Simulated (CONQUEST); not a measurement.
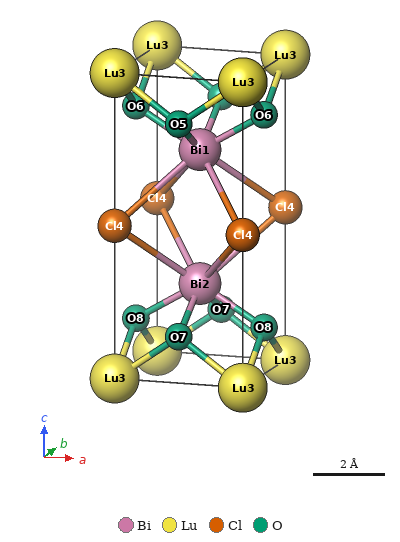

Fig. 1: The input geometry (ball-and-stick view of the cell of the calculation, seen slightly off an axis; atoms are numbered from 1 in the order of the input).

# LuBi₂ClO₄: single-point calculation at one volume of an equation of state

LuBi₂ClO₄ (P4/mmm, 8 atoms in the cell), computed with Kohn-Sham DFT of a periodic cell, PBE, PseudoDojo NC PBE, no spin polarisation (CONQUEST 1.3).

The structure derives from an entry of the Crystallography Open Database. It belongs to a series of runs on one base structure; here: volume scaled by 1.0.

## The input
```
IO.Title LuBi2ClO4
IO.Coordinates coords.dat
IO.FractionalAtomicCoords T
IO.Iprint 2
IO.Iprint_init 1
General.NumberOfSpecies 4
General.PseudopotentialType hamann
AtomMove.TypeOfRun static
AtomMove.FullStress T
Grid.PointsAlongX 40
Grid.PointsAlongY 40
Grid.PointsAlongZ 96
DM.SolutionMethod diagon
Diag.MPMesh T
Diag.GammaCentred T
Diag.MPMeshX 7
Diag.MPMeshY 7
Diag.MPMeshZ 3
Diag.kT 0.00183747
minE.SCTolerance 1e-6
SC.MaxIters 100
IO.AtomChargeOutput T
%block ChemicalSpeciesLabel
1 208.980 Bi
2 174.970 Lu
3 35.450 Cl
4 16.000 O
%endblock
```

Run on 1 thread of AMD EPYC (Zen 4), 16 GiB of memory available, shared host.

Run as:
```bash
OMP_NUM_THREADS=1 Conquest
```

## Output
```
Simulation cell dimensions:     7.2248 a0 x     7.2248 a0 x    16.7354 a0

      Atomic coordinates (a0)
         Atom         X         Y         Z  Species
            1    3.6124    3.6124   12.0378        1
            2    3.6124    3.6124    4.6976        1
            3    0.0000    0.0000    0.0000        2
            4    0.0000    0.0000    8.3677        3
            5    3.6124    0.0000   14.1916        4
            6    0.0000    3.6124   14.1916        4
            7    3.6124    0.0000    2.5438        4
            8    0.0000    3.6124    2.5438        4

         Monkhorst-Pack mesh:   7 x   7 x   3 gamma-centred
        This calculation includes non-local pseudopotentials,
         with a maximum core radius of      9.02684318

    Job title: LuBi2ClO4
    Job to be run: static calculation

    Ground state search:
      Support functions represented with PAO basis
      1:1 PAO to SF mapping
      Non-spin-polarised electrons
      Solving for the K matrix using diagonalisation
      Using Fermi-Dirac smearing

    Integration grid size:     40 x   40 x   96

    Integration grid spacing:  0.181 a0 x 0.181 a0 x 0.174 a0

    Number of species:  4
    --------------------------------------------------------
    |   #  mass (au)  Charge (e)  SF Rad (a0)  NSF  Label  |
    --------------------------------------------------------
    |   1    208.980      15.000        7.767    9  Bi     |
    |   2    174.970      11.000        9.212   10  Lu     |
    |   3     35.450       7.000        5.780    4  Cl     |
    |   4     16.000       6.000        5.238    4  O      |
    --------------------------------------------------------
          SCF tolerance:                 0.00000100
          SCF iterations:               100

    The functional used will be GGA PBE96

           radial cut-off to be used is taken to be max PAO cut-off radius for this species:    7.450315

           greatest ang. mom. for making density from PAOs:  2

           radial cut-off to be used is taken to be max PAO cut-off radius for this species:    9.026843

           greatest ang. mom. for making density from PAOs:  2

           radial cut-off to be used is taken to be max PAO cut-off radius for this species:    5.590663

           greatest ang. mom. for making density from PAOs:  1

           radial cut-off to be used is taken to be max PAO cut-off radius for this species:    4.914330

           greatest ang. mom. for making density from PAOs:  1
    Minimum blocs/proc is     2400. Maximum blocs/proc is     2400
    set_atom_dens: In set_atomic_density, electrons :      72.000000000000
 matrix_size & matrix_size_padH =           48          48

    Screened ion int: energy:    -219.232213408129 Ha

    new_SC_potl: Starting.  Tolerance:  0.10000E-05

    PulayMixSC: Starting Pulay mixing, A_up =  0.500 A_dn =  0.500
    PulayMixSC: Spin non-polarised calculation.
          Harris-Foulkes Energy            :      -293.849123829611926 Ha
          (TS=0 as O(N) or entropic contribution is negligible)
          DFT Total Energy                 :      -292.671559023536304 Ha
          Total number of electrons        :        72.000000000003851
    PulayMixSC: Pulay iteration     1 residual:              0.67725E-02
          Harris-Foulkes Energy            :      -293.586432311600731 Ha
          GroundState Energy (E-(1/2)TS)   :      -293.586577927207145 Ha
          Free Energy (E-TS)               :      -293.586723542813559 Ha
          DFT Total Energy                 :      -292.667712568957199 Ha
          Total number of electrons        :        72.000011047270206
    PulayMixSC: Pulay iteration     2 residual:              0.46527E-02
          Harris-Foulkes Energy            :      -293.434797980673011 Ha
          GroundState Energy (E-(1/2)TS)   :      -293.434798042895068 Ha
          Free Energy (E-TS)               :      -293.434798105117181 Ha
          DFT Total Energy                 :      -293.243490196109747 Ha
          Total number of electrons        :        72.000013943386733
    PulayMixSC: Pulay iteration     3 residual:              0.17721E-02
          Harris-Foulkes Energy            :      -293.399521854528871 Ha
          GroundState Energy (E-(1/2)TS)   :      -293.399533955123104 Ha
          Free Energy (E-TS)               :      -293.399546055717337 Ha
          DFT Total Energy                 :      -293.360462956662445 Ha
          Total number of electrons        :        72.000019255739559
    PulayMixSC: Pulay iteration     4 residual:              0.89956E-03
          Harris-Foulkes Energy            :      -293.391484008498367 Ha
          GroundState Energy (E-(1/2)TS)   :      -293.391487950540295 Ha
          Free Energy (E-TS)               :      -293.391491892582223 Ha
          DFT Total Energy                 :      -293.387690974573388 Ha
          Total number of electrons        :        72.000023367049323
    PulayMixSC: Pulay iteration     5 residual:              0.31370E-03
          Harris-Foulkes Energy            :      -293.390614395436614 Ha
          GroundState Energy (E-(1/2)TS)   :      -293.390615312580849 Ha
          Free Energy (E-TS)               :      -293.390616229725026 Ha
          DFT Total Energy                 :      -293.390542911509442 Ha
          Total number of electrons        :        72.000023293508193
    PulayMixSC: Pulay iteration     6 residual:              0.33189E-04
          Harris-Foulkes Energy            :      -293.390587834801181 Ha
          GroundState Energy (E-(1/2)TS)   :      -293.390588707374036 Ha
          Free Energy (E-TS)               :      -293.390589579946948 Ha
          DFT Total Energy                 :      -293.390581403847307 Ha
          Total number of electrons        :        72.000023803188157
    PulayMixSC: Pulay iteration     7 residual:              0.99183E-05
          Harris-Foulkes Energy            :      -293.390585817319732 Ha
          GroundState Energy (E-(1/2)TS)   :      -293.390586693333546 Ha
          Free Energy (E-TS)               :      -293.390587569347417 Ha
          DFT Total Energy                 :      -293.390585804131774 Ha
          Total number of electrons        :        72.000022691958790
    PulayMixSC: Pulay iteration     8 residual:              0.13003E-05
          Harris-Foulkes Energy            :      -293.390585812407608 Ha
          GroundState Energy (E-(1/2)TS)   :      -293.390586689518500 Ha
          Free Energy (E-TS)               :      -293.390587566629392 Ha
          DFT Total Energy                 :      -293.390585810994878 Ha
          Total number of electrons        :        72.000022080238253
    PulayMixSC: Pulay iteration     9 residual:              0.36531E-06
    PulayMixSC: Reached SCF tolerance of  0.36531E-06 after      9 iterations
      | Number of electrons      =        72.000022
      |* band energy as 2Tr[K.H] =       -51.053616221704218 Ha
      |  screened ion-ion energy =      -219.232213408128530 Ha
      |  Ha correction           =        -2.748745469723359 Ha
      |  XC correction           =       -20.356021408989843 Ha
      | GS Energy as E-(1/2)TS   =      -293.390586689518500 Ha
      | Free Energy as E-TS      =      -293.390587566629392 Ha
      |* Harris-Foulkes energy   =      -293.390585812407608 Ha
      |* DFT total energy        =      -293.390585810994878 Ha
      |  estimated accuracy      =        -0.000000001412729 Ha

    force: Forces on atoms (Ha/a0)
    force:  Atom   X              Y              Z
    force:     1   0.0000000000   0.0000000000  -0.0464981910
    force:     2   0.0000000000  -0.0000000000   0.0464981910
    force:     3  -0.0000000000  -0.0000000000   0.0000000000
    force:     4  -0.0000000000  -0.0000000000  -0.0000000000
    force:     5   0.0000000000  -0.0000000000   0.0295004594
    force:     6  -0.0000000000  -0.0000000000   0.0295003648
    force:     7   0.0000000000   0.0000000000  -0.0295004594
    force:     8  -0.0000000000   0.0000000000  -0.0295003648

    force: Maximum force :        0.04649819(Ha/a0) on atom         2 in z direction
    force: Force Residual:        0.03123552 Ha/a0
    force: Total stress:         -9.46977079     0.00000000     0.00000000 GPa
                             0.00000000    -9.46978137     0.00000001
                             0.00000000     0.00000001    -7.59660976
    force: Average pressure:      8.84538731 GPa

    force: Finished force
    get_E_and_F: Change in energy during last step of electronic optimisation:  0.49121E-08

    BIBLIOGRAPHY: Please consider citing the following references in the conquest.bib file

    CONQUEST:         Bowler2002pt, Miyazaki2004, Nakata2020
    Basis:            Bowler2019
    DM:               Bowler:2006xr
    Pseudopotentials: Hamann2013, Bowler2019
    XC functional:    Perdew1996
```

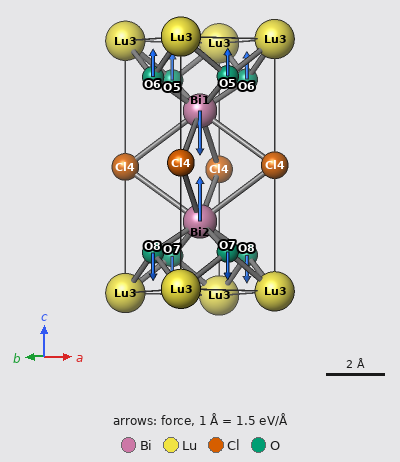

Fig. 2: Forces on the atoms as blue arrows (ball-and-stick view of the cell of the calculation, seen at an oblique angle; atoms are numbered from 1 in the order of the input). The largest act on Bi1, Bi2 (2.39 eV/Å); all 4 O atoms (1.52 eV/Å). The geometry is not a stationary point of this energy.

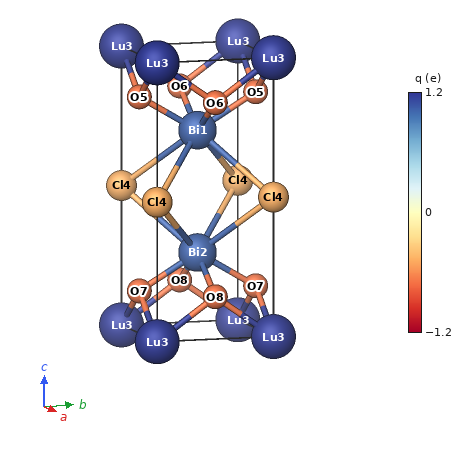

Fig. 3: Mulliken charges, as the colour of each atom (ball-and-stick view of the cell of the calculation, seen slightly off an axis; atoms are numbered from 1 in the order of the input). By element: Bi +1.03, Lu +1.17, Cl −0.47 and O −0.69 e.

## Results in brief

| quantity | value |
| --- | --- |
| outcome | converged |
| space group (tolerance 0.01 Å) | P4/mmm (123) |
| electrons treated | 72 |
| free energy | −7983.5646 eV |
| Fermi energy | −4.931 eV |
| gap on the k-point mesh | 0.67 eV |
| pressure | 8.85 GPa |
| largest force (length of the vector) | 2.391 eV/Å |
| wall time | 29 s |
| peak memory | 0.59 GiB |

Points of doubt noted for this run: small atomic basis. Spin–orbit coupling is left out, which matters for Bi. The cell is under a pressure of 8.8 GPa at this level, so it is not at its equilibrium volume.
